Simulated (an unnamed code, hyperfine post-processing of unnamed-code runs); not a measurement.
# Reading the 7Li spectrum of LiVP2O7

Calculated values: DFT, PBEsol+U, plane-wave PAW, default files (PAW set soft_2), collinear spin, scalar-relativistic (unnamed code), contact and point-dipole shifts scaled to 340 K with Θ = 0 K (a pure Curie law); spin-only moments, above the ordering temperature.

```cif
data_structure
_symmetry_space_group_name_H-M 'P 1'
_symmetry_Int_Tables_number 1
_cell_length_a 6.3523
_cell_length_b 6.4763
_cell_length_c 6.8615
_cell_angle_alpha 85.589
_cell_angle_beta 67.015
_cell_angle_gamma 81.990
_cell_volume 257.25
loop_
_atom_site_label
_atom_site_type_symbol
_atom_site_fract_x
_atom_site_fract_y
_atom_site_fract_z
_atom_site_occupancy
V1 V 0.09261 0.64380 0.78636 1
V2 V 0.90739 0.35620 0.21364 1
P3 P 0.78648 0.87073 0.22909 1
P4 P 0.65732 0.61267 0.63935 1
P5 P 0.34268 0.38733 0.36065 1
P6 P 0.21352 0.12927 0.77091 1
O7 O 0.61040 0.95278 0.13877 1
O8 O 0.06137 0.96988 0.75957 1
O9 O 0.64839 0.79294 0.46643 1
O10 O 0.78473 0.69034 0.76305 1
O11 O 0.94391 0.67114 0.11108 1
O12 O 0.40706 0.59709 0.78090 1
O13 O 0.21919 0.58729 0.48008 1
O14 O 0.78081 0.41271 0.51992 1
O15 O 0.59294 0.40291 0.21910 1
O16 O 0.05609 0.32886 0.88892 1
O17 O 0.21527 0.30966 0.23695 1
O18 O 0.35161 0.20706 0.53357 1
O19 O 0.93863 0.03012 0.24043 1
O20 O 0.38960 0.04722 0.86123 1
Li21 Li 0.29447 0.00371 0.16469 1
Li22 Li 0.70553 0.99629 0.83531 1
```

7Li MAS at 7.05 T (116.7 MHz), 30 kHz, 340 K; contact and dipolar shift alone, no orbital or quadrupolar part; lines under 1.5 % of the strongest are left out. Lines of the NMR spectrum (strongest = 100):

| position (ppm) | intensity |
| --- | --- |
| -163.9 | 10 |
| 93.3 | 100 |
| 350.4 | 7.8 |
| 607.6 | 2.0 |

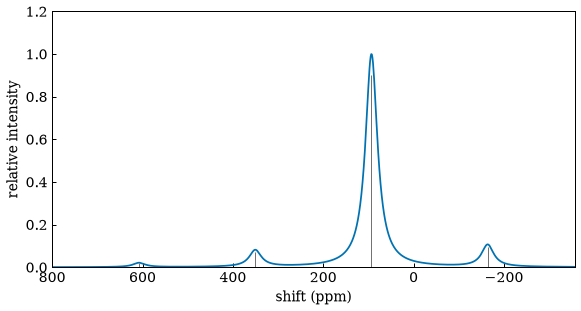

The NMR spectrum, broadened with Lorentzians of width 32 ppm; bars mark the lines.

**Question.** Which lines are isotropic ones rather than spinning sidebands, and which Li atoms give them?

Sidebands are spaced by 257 ppm (the spinning rate over the resonance of 116.7 MHz). An isotropic line need not be the tallest: it is the area-weighted centre of its own family of sidebands, and the one that stays put when the rate is changed. Isotropic shifts: 93 ppm for atom 21 and the 1 atom equivalent to it (1 V through links of 93 to 98° (2)), reduced anisotropy 286 ppm.

Cost of the run (unnamed code, SCF and fields at the nuclei, PBEsol+U, spin-polarised, LiVP2O7, 22 atoms, k-mesh 4×4×4, cutoff 420 eV): 49 s of wall time on 8 threads of Arm Neoverse V1, shared host.

[Logs are printed without paths, hosts, clocks, repeated set-up lines and the standing remarks that a program may print on its own settings, such as how far it seeks lower states.]

[Hosts, paths, dates, database ids (printed as entryN), source tags and the programs' standing remarks are cut or masked in the printed files.]
